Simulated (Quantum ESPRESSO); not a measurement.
# Monolayer TlF: bands and energy distribution curves

A single sheet of TlF, cut from the crystal (space group Fmmm), with relaxed atoms (a = 3.776 Å and b = 3.776 Å in the plane at 93.4°). On the left, the states along lines of the zone; on the right, cuts at fixed wave vector, each scaled to its own maximum. Calculated in Quantum ESPRESSO with the PBE functional (a plane-wave cutoff of 544 eV and 8 × 8 × 1 k-points). Zero is the highest filled state on the path.

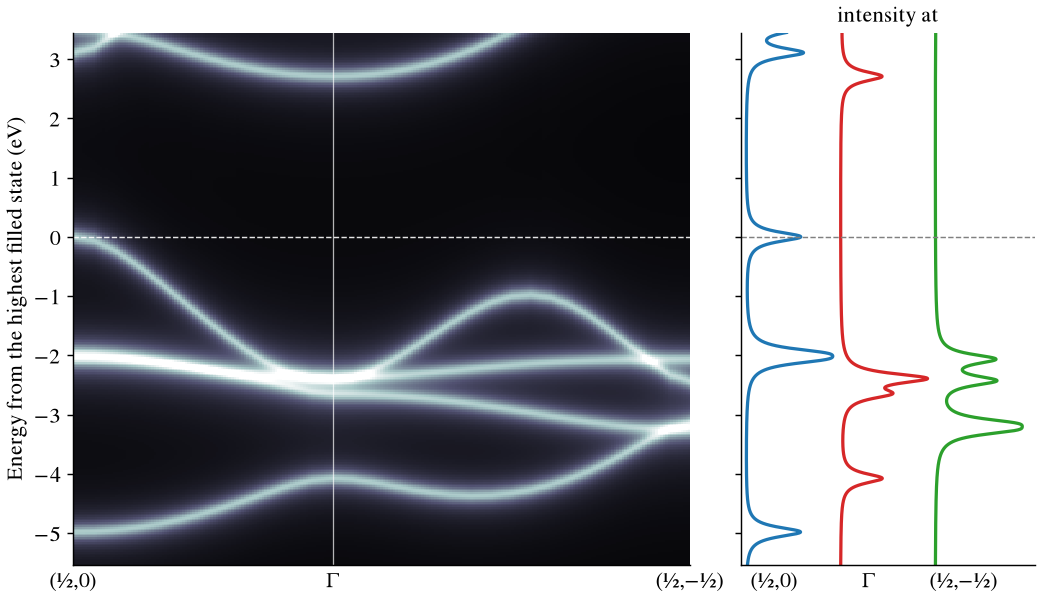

**At which energies does the curve at (½,−½) peak, counting down from zero?** At −2.06, −2.43 and −3.20 eV.

**Is this a metal or does it have a gap?** The highest filled state on the path lies at (½,0), the lowest empty one at Γ: an indirect gap of 2.71 eV, with 3.11 eV for the smallest vertical step, at (½,0).

For this picture levels are drawn 200 meV wide (full width at half height), and joined by number between the computed points, so a crossing can look like a narrow gap; bright means much weight. Labels in brackets are fractions of the surface cell's reciprocal vectors. Kohn–Sham levels stand in for the energies that photoemission would measure, and matrix elements, which fade or hide some bands in a real spectrum, are left out. Photoemission itself sees only the part below zero. Whether TlF takes this crystal structure at room conditions isn't tested here. Gaps from this functional are too small as a rule. Spin–orbit coupling is left out. It splits the 6p states of Tl by over 1 eV, so the real states there look different.

Wall times in the study that this comes from, which may hold more runs than are used here (Quantum ESPRESSO's pw.x, PBE, TlF, 2 atoms, cutoff 544.2 eV), all on 8 MPI ranks of Arm Neoverse N1, shared host:

| run | k-mesh | wall time |
| --- | --- | --- |
| SCF | 8×8×1 | 47 s |
| bands at fixed density | – | 23 s |

Each time is that of one step. Some steps read the files of earlier runs, which need not all be listed here.

[This study's Quantum ESPRESSO runs used version 7.5.]
